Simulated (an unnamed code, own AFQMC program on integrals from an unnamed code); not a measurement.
# CH₂N (doublet): quantum Monte Carlo beside coupled cluster at distance N1–C2 = 1.286 Å, cc-pVDZ, part 2 of 2

unnamed code, Gaussian basis, and an in-house AFQMC program on its integrals; all values are calculated; cc-pVDZ, frozen cores. Earlier steps stand in the parts before.

## Step 9: CCSDT(Q) on UHF

File in.yaml:

```yaml
crystal:
  periodic: [false, false, false]
  atoms:
    - {symbol: N, position_ang: [0.000000, 0.000000, 0.510827]}
    - {symbol: C, position_ang: [0.000000, 0.000000, -0.774802]}
    - {symbol: H, position_ang: [0.000000, 0.856858, 1.066986]}
    - {symbol: H, position_ang: [0.000000, -0.856858, 1.066986]}
basis:
  gaussian: {orbitals: cc-pVDZ}
magnetization: {spin_polarized: true, initial_magnetization: 1}
correlation: {method: ccsdt_q, electrons: outside_noble_gas}
```

Command:

```bash
$ dft run in.yaml --threads 1 --pin off --events-out ev --progress --plain --max-ram 1382MiB
```

Log, cut to the lines that bear on the results:

```text
Functional definition: HF
  name "HF"
  cite "Fock, Z. Phys. 61, 126 (1930) doi:10.1007/BF01340294"
  parent pbe
[...]
713 factors; integrals over basis functions are off by at most 2.2e-7 eV
[...]
mean field -2541.30136802 eV, -93.3911027190 hartree, gradient 7.8e-6 eV, S^2 0.765229; 1 other end points of the search recorded, 0 dependent functions left out
determinant -2541.30136802 eV, -93.3911027190 hartree, with singles and doubles -2549.02827011 eV, -93.6750611330 hartree
determinant -2539.08183249 eV, -93.3095362924 hartree, with singles and doubles -2546.65783457 eV, -93.5879492338 hartree
2 core orbitals not correlated: weight in the atoms' cores, before any rotation towards them, 1.000 or more for the frozen orbitals, at most 0.000 for the correlated occupied ones
reference -2541.30136802 eV, -93.3911027190 hartree; 6, 5 occupied and 30, 31 virtual orbitals, 713 factors
second order -7.00990969 eV of doubles, -0.00000000 eV of singles
cycle   1  -7.41756739 eV  change   -4.1e-1 eV  update   7.8e-2
[...]
cycle  17  -7.98019128 eV  change    3.1e-7 eV  update   3.1e-7
perturbative correction -0.01766798 eV, -0.0006492865 hartree
Total energy: -2549.29922729 eV, -93.6850186259 hartree
```

Run time: 16 s. Hardware: 1 thread of Arm Neoverse V1, shared host; peak memory 0.26 GiB.

From the report: ⟨S²⟩ of the determinant 0.765 (pure doublet: 0.75); correlation -7.9979 eV; T1 0.019; largest double amplitude 0.09.

## Step 10: Phaseless AFQMC, CISD trial on UHF

It reads the integrals that the CCSD(T) run on this determinant wrote.

Command:

```bash
$ afqmc ham --method phaseless --trial cisd --walkers 60 --populations 1 --least-time 40 --time-step 0.005 --steps-per-block 50 --equilibration-blocks 28 --max-blocks 300 --target-error 0.0004 --factor-cut 1e-05 --start spin_pure --seed 8075 --release-times 0.24,0.51,0.99,1.62,2.4 --release-step 0.03 --release-every 4 --taylor-order 6
```

Log:

```text
orbitals 36  electrons 6 5  factors 279 of 356
reference energy -93.39110196 Eh
CCSD correlation -0.28396887 Eh in 11 cycles, weight of the determinant in the CISD state 0.8929
energy of the start -93.674546 Eh
 block  time / (1/Eh)  mean weight  energy / Eh
     1     0.250  1.0018  -93.672093
     2     0.500  0.9983  -93.674773
     3     0.750  1.0015  -93.675072
     4     1.000  1.0008  -93.680919
     5     1.250  0.9984  -93.685530
     6     1.500  1.0005  -93.683249
     7     1.750  0.9987  -93.681249
     8     2.000  0.9990  -93.688549
     9     2.250  0.9998  -93.686915
    10     2.500  1.0011  -93.680365
    17     4.250  0.9997  -93.682211
    25     6.250  1.0001  -93.679636
    33     8.250  0.9990  -93.682412
    41    10.250  0.9992  -93.685788
    49    12.250  1.0013  -93.680793
    57    14.250  1.0008  -93.677799
    65    16.250  1.0010  -93.679391
    73    18.250  1.0010  -93.693249
    81    20.250  0.9983  -93.679361
    89    22.250  0.9998  -93.683797
    97    24.250  0.9996  -93.681366
   105    26.250  0.9994  -93.691272
   113    28.250  1.0005  -93.685329
   121    30.250  1.0031  -93.688021
   129    32.250  0.9987  -93.685251
   137    34.250  1.0002  -93.679466
   145    36.250  0.9994  -93.685125
   153    38.250  1.0014  -93.681208
   161    40.250  1.0004  -93.687458
   169    42.250  1.0000  -93.681578
   177    44.250  0.9994  -93.680180
   185    46.250  0.9978  -93.680075
   193    48.250  0.9993  -93.684285
   201    50.250  0.9993  -93.681167
   209    52.250  0.9985  -93.683694
   217    54.250  1.0007  -93.699139
   225    56.250  0.9993  -93.688763
   233    58.250  0.9981  -93.690555
   241    60.250  0.9989  -93.686001
   249    62.250  1.0017  -93.684405
   257    64.250  0.9987  -93.679314
   265    66.250  1.0000  -93.681316
   273    68.250  1.0011  -93.685506
   281    70.250  1.0030  -93.675420
   289    72.250  1.0004  -93.686499
   297    74.250  1.0027  -93.683790
   305    76.250  1.0005  -93.681590
   313    78.250  1.0002  -93.683826
   321    80.250  1.0006  -93.685670
blocks merged  error / Eh  count
     1  0.000325  300
     2  0.000380  150
     4  0.000418  75
     8  0.000481  37
    16  0.000605  18
    32  0.000620  9
released: time / (1/Eh)  energy / Eh  error  mean overlap
  0.24  -93.684969  0.000486  0.9989
  0.51  -93.684729  0.000556  1.0042
  0.99  -93.684560  0.000530  0.9980
  1.62  -93.685652  0.000638  0.9790
  2.40  -93.684569  0.000709  0.9817
energy -93.685066 +/- 0.000605 Eh
```

Energy -2549.3005 ± 0.0165 eV. The run doesn't count as converged. Caveats: constraint bias not in the error; error not settled; error above the target.

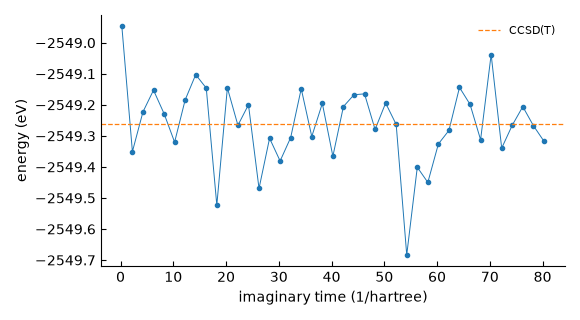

Block energies along the walk.

## Step 11: Phaseless AFQMC, single-determinant trial on UHF

It reads the integrals that the CCSD(T) run on this determinant wrote.

Command:

```bash
$ afqmc ham --method phaseless --trial hf --walkers 120 --populations 1 --least-time 40 --time-step 0.005 --steps-per-block 20 --equilibration-blocks 112 --max-blocks 600 --target-error 0.0012000000000000001 --factor-cut 1e-05 --start spin_pure --seed 5344 --taylor-order 6
```

Log:

```text
orbitals 36  electrons 6 5  factors 279 of 356
reference energy -93.39110196 Eh
CCSD correlation -0.28396887 Eh in 11 cycles, weight of the determinant in the CISD state 0.8929
energy of the start -93.391514 Eh
 block  time / (1/Eh)  mean weight  energy / Eh
     1     0.100  1.0030  -93.461220
     2     0.200  1.0038  -93.507239
     3     0.300  0.9994  -93.563561
     4     0.400  1.0031  -93.609748
     5     0.500  1.0018  -93.639616
     6     0.600  1.0011  -93.673339
     7     0.700  1.0036  -93.686162
     8     0.800  1.0024  -93.674514
     9     0.900  1.0005  -93.677648
    10     1.000  1.0014  -93.661566
    18     1.800  1.0011  -93.652497
    35     3.500  0.9960  -93.682287
    52     5.200  1.0008  -93.664976
    69     6.900  0.9990  -93.667483
    86     8.600  1.0020  -93.660798
   103    10.300  1.0002  -93.680548
   120    12.000  1.0012  -93.665102
   137    13.700  0.9999  -93.672082
   154    15.400  1.0001  -93.682054
   171    17.100  1.0033  -93.752572
   188    18.800  1.0023  -93.670316
   205    20.500  1.0019  -93.704952
   222    22.200  0.9983  -93.675495
   239    23.900  0.9998  -93.684575
   256    25.600  0.9998  -93.735278
   273    27.300  1.0018  -93.703459
   290    29.000  1.0022  -93.729769
   307    30.700  1.0011  -93.675593
   324    32.400  0.9997  -93.697215
   341    34.100  1.0002  -93.726740
   358    35.800  1.0015  -93.690534
   375    37.500  0.9997  -93.702536
   392    39.200  0.9988  -93.669967
   409    40.900  1.0017  -93.709834
   426    42.600  0.9995  -93.698871
   443    44.300  0.9996  -93.687357
   460    46.000  0.9979  -93.674151
   477    47.700  0.9995  -93.679364
   494    49.400  1.0007  -93.725776
   511    51.100  0.9986  -93.675456
   528    52.800  1.0039  -93.685855
   545    54.500  0.9976  -93.690600
   562    56.200  1.0011  -93.676677
   579    57.900  0.9995  -93.670692
   596    59.600  1.0012  -93.707324
   613    61.300  1.0020  -93.680322
   630    63.000  1.0016  -93.744080
   647    64.700  0.9990  -93.667571
   664    66.400  1.0015  -93.712216
   681    68.100  0.9980  -93.661234
   698    69.800  1.0033  -93.707114
blocks merged  error / Eh  count
     1  0.000824  600
     2  0.001060  300
     4  0.001286  150
     8  0.001478  75
    16  0.001626  37
    32  0.001794  18
    64  0.001852  9
energy -93.686838 +/- 0.001794 Eh
```

Energy -2549.3487 ± 0.0488 eV. Caveats: constraint bias not in the error.

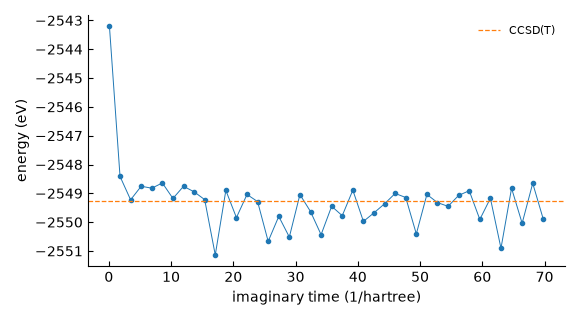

Block energies along the walk.

## Step 12: Free-projection AFQMC, CISD trial on UHF

It reads the integrals that the CCSD(T) run on this determinant wrote.

Command:

```bash
$ afqmc ham --method free --trial cisd --walkers 60 --time-step 0.03 --max-blocks 80 --target-error 0.0004 --factor-cut 1e-05 --seed 5637 --times 0,0.21,0.42,0.81,1.2,1.8,2.4,3 --taylor-order 8
```

Log:

```text
orbitals 36  electrons 6 5  factors 279 of 356
reference energy -93.39110196 Eh
CCSD correlation -0.28396887 Eh in 11 cycles, weight of the determinant in the CISD state 0.8929
repeat  energy at the last time / Eh  error
    10  -93.688679  0.002920
    20  -93.687116  0.001598
    30  -93.687422  0.001312
    40  -93.686816  0.001142
    50  -93.686498  0.001007
    60  -93.686559  0.000893
    70  -93.686431  0.000820
    80  -93.686431  0.000780
time / (1/Eh)  energy / Eh  error  mean overlap
  0.00  -93.675219  0.000256  1.1200
  0.21  -93.680560  0.000296  1.1184
  0.42  -93.682488  0.000263  1.1226
  0.81  -93.683548  0.000323  1.1365
  1.20  -93.684826  0.000352  1.1293
  1.80  -93.684763  0.000428  1.1382
  2.40  -93.685181  0.000500  1.1522
  3.00  -93.686431  0.000780  1.1217
energy -93.686431 +/- 0.000780 Eh
```

Energy -2549.3376 ± 0.0212 eV. Caveats: remainder of the start not in the error; error above the target.

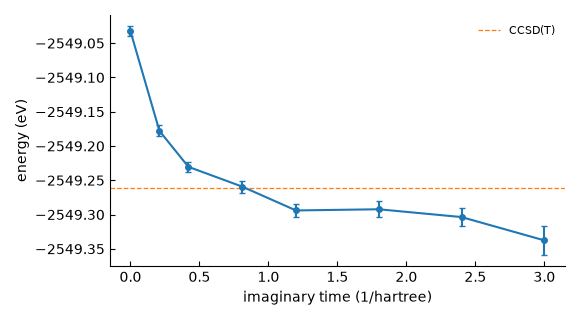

Energy against projection time, with error bars.

## Step 13: AFQMC on the ladder

On the UHF determinant, counted from CCSDT(Q) (a yardstick, not exact):

```tsv
level	energy (eV)	from CCSDT(Q) (kJ/mol)	statistical error (kJ/mol)
HF	-2541.3013	+771.7	
MP2	-2548.3112	+95.3	
CCSD	-2549.0285	+26.1	
CCSD(T)	-2549.2610	+3.7	
CCSDT(Q)	-2549.2992	0.0	
Phaseless AFQMC, single-determinant trial, step 0.005, 120 walkers	-2549.3487	-4.8	4.7
Free-projection AFQMC, CISD trial, step 0.03, 60 walkers	-2549.3376	-3.7	2.0
```

The functionals' totals stand on their own zeros and serve differences with other points: PBE -2552.903 eV; r2SCAN -2554.713 eV; PBE0 -2553.129 eV; B3LYP -2556.223 eV; wB97M-V -2555.094 eV; B2PLYP -2553.526 eV.

## Step 14: Summary of results

This closing draws on all 2 parts.

```
                                                      quantity              value
                                  CCSD(T) on UHF from CCSDT(Q)        +3.7 kJ/mol
Phaseless AFQMC, single-determinant trial on UHF from CCSDT(Q)  -4.8 ± 4.7 kJ/mol
        Free-projection AFQMC, CISD trial on UHF from CCSDT(Q)  -3.7 ± 2.0 kJ/mol
```

What this shows: Free projection has no constraint; at the last time it gives -3.7 ± 2.0 kJ/mol, and from a start that isn't spin pure other spins can mix in. Error bars are statistical and leave out the constraint, the time step and what remains of the start.
